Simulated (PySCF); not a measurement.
# KF (SMILES [F][K]): r2SCAN/STO-3G

Aim: the vertical singlet–triplet gap of KF at r2SCAN/STO-3G, from 2 runs. Input form: a Python script.

The calculation is run with PySCF 2.14.0.

8 further runs of the same task are left out: 1 that didn't finish, 7 set aside as unsound or not needed.

## 1. The molecule

KF has 2 atoms, charge 0, and is taken as a singlet. As SMILES, `[F][K]`. The shape is that of a PBE0-D4/def2-TZVP optimisation.

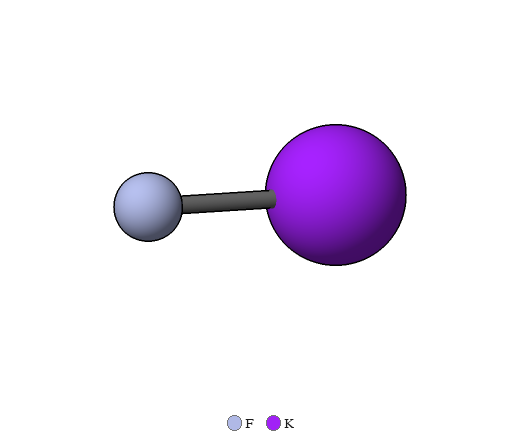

Viewed from a chosen angle; fluorine light blue, potassium purple.

## 2. The energy at r2SCAN/STO-3G

Contents of input.py:

```python
from pyscf import gto, dft

molecule = gto.Mole()
molecule.atom = [
    ('F', (0.946100, -0.362400, 0.470400)),
    ('K', (-0.916600, 0.302200, -0.466300)),
]
molecule.spin = 0
molecule.basis = 'sto-3g'
molecule.max_memory = 1860
molecule.verbose = 3
molecule.build()

mf = dft.RKS(molecule, xc='r2scan')
mf.grids.level = 5
mf.conv_tol = 1e-10
mf.kernel()
if not mf.converged:
    mf = mf.newton().run(mf.mo_coeff, mf.mo_occ)

e_final = mf.e_tot
print('E = %.10f Eh' % e_final)
```

The run is started by

```console
OMP_NUM_THREADS=1 python input.py
```

The program printed:

```text
converged SCF energy = -692.069572278047
E = -692.0695722780 Eh
```

Run time: 2.7 s. Hardware: 1 thread of Arm Neoverse V1, shared host; peak memory 0.17 GiB.

## 3. The triplet at the same level

Contents of job.py:

```python
from pyscf import gto, dft

system = gto.Mole()
system.atom = '''
F      1.787870    -0.684837     0.888927
K     -1.732123     0.571075    -0.881179
'''
system.max_memory = 1860
system.unit = 'bohr'
system.basis = 'sto-3g'
system.verbose = 4
system.spin = 2
system.charge = 0
system.build()

calc0 = dft.UKS(system)
calc0.xc = 'r2scan'
calc0.grids.level = 5
calc0.conv_tol = 1e-10
calc0.kernel()
if not calc0.converged:
    calc0 = calc0.newton().run(calc0.mo_coeff, calc0.mo_occ)

e_final = calc0.e_tot
print(f'total energy: {e_final:.8f} hartree')
```

The run is started by

```console
OMP_NUM_THREADS=1 python job.py
```

The program printed:

```text
PySCF version 2.14.0

[INPUT] num. atoms = 2
[INPUT] num. electrons = 28
[INPUT] charge = 0
[INPUT] spin (= nelec alpha-beta = 2S) = 2
[INPUT] symmetry False subgroup None
[INPUT] Mole.unit = bohr
[INPUT] Symbol           X                Y                Z      unit          X                Y                Z       unit  Magmom
[INPUT]  1 F      0.946100060088  -0.362400133595   0.470399910571 AA    1.787870000000  -0.684837000000   0.888927000000 Bohr   0.0
[INPUT]  2 K     -0.916600018110   0.302199875726  -0.466299845541 AA   -1.732123000000   0.571075000000  -0.881179000000 Bohr   0.0

nuclear repulsion = 41.3510086077017
number of shells = 10
number of NR pGTOs = 54
number of NR cGTOs = 18
basis = sto-3g
ecp = {}

******** <class 'pyscf.dft.uks.UKS'> ********
method = UKS
initial guess = minao
damping factor = 0
level_shift factor = 0
DIIS = <class 'pyscf.scf.diis.CDIIS'>
diis_start_cycle = 1
diis_space = 8
diis_damp = 0
SCF conv_tol = 1e-10
SCF conv_tol_grad = None
SCF max_cycles = 50
direct_scf = True
direct_scf_tol = 1e-13
number electrons alpha = 15  beta = 13
XC library pyscf.dft.libxc version 7.0.0
    S. Lehtola, C. Steigemann, M. J.T. Oliveira, and M. A.L. Marques.,  SoftwareX 7, 1–5 (2018)
XC functionals = r2scan
    J. W. Furness, A. D. Kaplan, J. Ning, J. P. Perdew, and J. Sun.,  J. Phys. Chem. Lett. 11, 8208-8215 (2020)
    J. W. Furness, A. D. Kaplan, J. Ning, J. P. Perdew, and J. Sun.,  J. Phys. Chem. Lett. 11, 9248-9248 (2020)
    J. W. Furness, A. D. Kaplan, J. Ning, J. P. Perdew, and J. Sun.,  J. Phys. Chem. Lett. 11, 8208-8215 (2020)
    J. W. Furness, A. D. Kaplan, J. Ning, J. P. Perdew, and J. Sun.,  J. Phys. Chem. Lett. 11, 9248-9248 (2020)
radial grids:
    Treutler-Ahlrichs [JCP 102, 346 (1995); DOI:10.1063/1.469408] (M4) radial grids

becke partition: Becke, JCP 88, 2547 (1988); DOI:10.1063/1.454033
pruning grids: <function nwchem_prune>
grids dens level: 5
symmetrized grids: False
atomic radii adjust function: <function treutler_atomic_radii_adjust>
small_rho_cutoff = 0
Set gradient conv threshold to 1e-05
tot grids = 87032
init E= -691.589458092783
[... the frontier-level lines of each cycle are left out ...]



cycle= 1 E= -691.984161123251  delta_E= -0.395  |g|= 0.037  |ddm|= 1.61


cycle= 2 E= -691.985867739224  delta_E= -0.00171  |g|= 0.00869  |ddm|= 0.14


cycle= 3 E= -691.985966390536  delta_E= -9.87e-05  |g|= 0.000965  |ddm|= 0.0309


cycle= 4 E= -691.98596769267  delta_E= -1.3e-06  |g|= 7.18e-05  |ddm|= 0.00321


cycle= 5 E= -691.985967713367  delta_E= -2.07e-08  |g|= 3.73e-05  |ddm|= 0.000494


cycle= 6 E= -691.98596772366  delta_E= -1.03e-08  |g|= 2.56e-05  |ddm|= 0.000278


cycle= 7 E= -691.985967746826  delta_E= -2.32e-08  |g|= 2.42e-05  |ddm|= 0.000677


cycle= 8 E= -691.98596788478  delta_E= -1.38e-07  |g|= 1.78e-05  |ddm|= 0.00525


cycle= 9 E= -691.985967899136  delta_E= -1.44e-08  |g|= 1.79e-05  |ddm|= 0.000633


cycle= 10 E= -691.985967861021  delta_E= 3.81e-08  |g|= 1.74e-05  |ddm|= 0.00156


cycle= 11 E= -691.98596727356  delta_E= 5.87e-07  |g|= 2.22e-05  |ddm|= 0.0487


cycle= 12 E= -691.985967273542  delta_E= 1.8e-11  |g|= 2.21e-05  |ddm|= 4.71e-05


cycle= 13 E= -691.985967273473  delta_E= 6.87e-11  |g|= 2.18e-05  |ddm|= 0.000212


cycle= 14 E= -691.985967273546  delta_E= -7.3e-11  |g|= 1.96e-05  |ddm|= 0.000371


cycle= 15 E= -691.985967274175  delta_E= -6.29e-10  |g|= 6.9e-06  |ddm|= 0.000377


cycle= 16 E= -691.98596727428  delta_E= -1.05e-10  |g|= 4.24e-07  |ddm|= 0.000241


cycle= 17 E= -691.985967274269  delta_E= 1.09e-11  |g|= 1.82e-08  |ddm|= 0.000201


Extra cycle  E= -691.98596727427  delta_E= -9.09e-13  |g|= 2.02e-09  |ddm|= 7.42e-08
converged SCF energy = -691.98596727427  <S^2> = 2.0010655  2S+1 = 3.0007103
total energy: -691.98596727 hartree
```

Run time: 5.7 s. Hardware: 1 thread of Arm Neoverse V1, shared host; peak memory 0.19 GiB.

## 4. Summary of results

At r2SCAN/STO-3G:

| quantity | value |
| --- | --- |
| singlet: total energy | -692.06957 Eh |
| singlet: dipole moment | 4.13 D |
| singlet: HOMO energy | 0.21 eV |
| singlet: LUMO energy | 1.64 eV |
| singlet: HOMO–LUMO gap | 1.43 eV |
| triplet: total energy | -691.98597 Eh |
| triplet: dipole moment | 2.26 D |
| triplet: HOMO energy (highest over α and β) | 0.86 eV |
| triplet: ⟨S²⟩ | 2.001 |
| vertical energy of the triplet above the singlet | 2.275 eV |

In words: At this shape the triplet lies 2.28 eV (52 kcal/mol) above the singlet. In a minimal basis such a difference can be off by several eV, whatever the method.
